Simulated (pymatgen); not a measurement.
# CaCu in two crystal structures

CaCu is shown here in two structures: monoclinic P2₁/m with a = 5.787 Å, b = 4.188 Å, c = 19.558 Å and β = 94.6°, and orthorhombic Pnma with a = 39.107 Å, b = 4.196 Å and c = 5.757 Å; both cells were computed by DFT. Both are simulations from the crystal structure: Cu Kα radiation (1.5418 Å), from 2° to 25°, kinematic theory, the atoms at rest. Lines under 1 % of the strongest are left out.

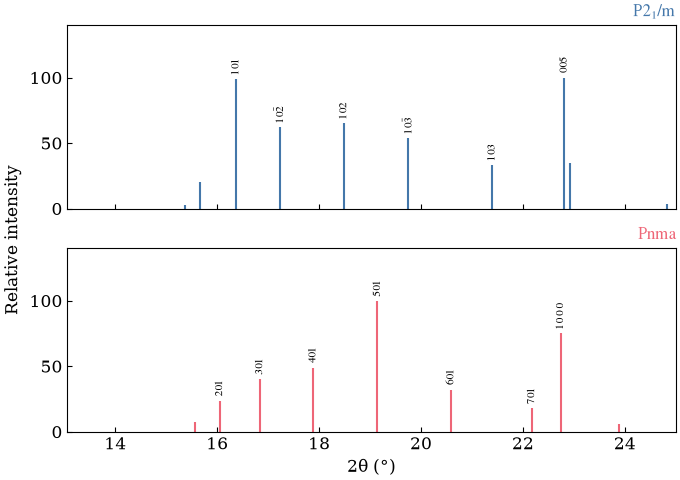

A line at 18.48° (65 %) points to P2₁/m: Pnma has none within 0.6° of it. A line at 19.14° (100 %) points to Pnma: P2₁/m has none within 0.6° of it. Both take about 23.6 Å³ an atom, so the density would hardly tell them apart. The simulation doesn't tell which of the two is stable.

Run times and hardware (pymatgen, X-ray powder pattern, CaCu): 2 runs, 1.4 to 1.5 s each, on 1 thread of Arm Neoverse V1, shared host.
